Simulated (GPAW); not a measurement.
# A spectrum of SiC on a coarse and a fine mesh

Moissanite 3C (SiC) in the cubic space group F4̄3m; a = 4.358 Å. Two runs with PBE in GPAW differ in the mesh of k-points. The plot shows ε₂, with Lorentzian lines of 0.30 eV full width. The finer run also keeps more bands (23 against 17), which lie too high to show in the plot.

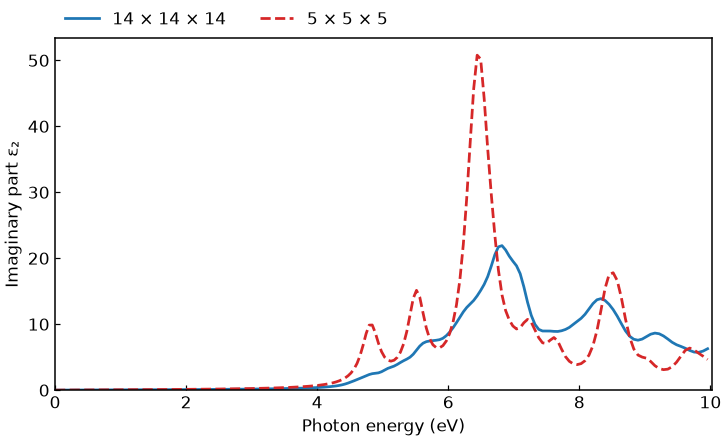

The two curves differ by up to 72 % of the tallest peak. The coarse mesh has peaks at 4.8, 5.5 and 6.5 eV where the fine one gives less than two thirds of the height. With few points each transition shows as a line of its own, so such peaks belong largely to the sampling, not to the crystal.

Values given without a source come from calculations.

Wall times in the study that this comes from, which may hold more runs than are used here (GPAW, PBE, SiC, 2 atoms, cutoff 500 eV), all on 1 thread of Arm Neoverse N1, shared host:

| run | k-mesh | local-field cutoff | wall time |
| --- | --- | --- | --- |
| SCF | 9×9×9 | – | 5.5 s |
| states at fixed density | 14×14×14 | – | 34 s |
| dielectric function | 14×14×14 | 60 eV | 6 s |
| states at fixed density | 5×5×5 | – | 3.8 s |
| dielectric function | 5×5×5 | 60 eV | 2.5 s |

Each time is that of one step. Some steps read the files of earlier runs, which need not all be listed here.
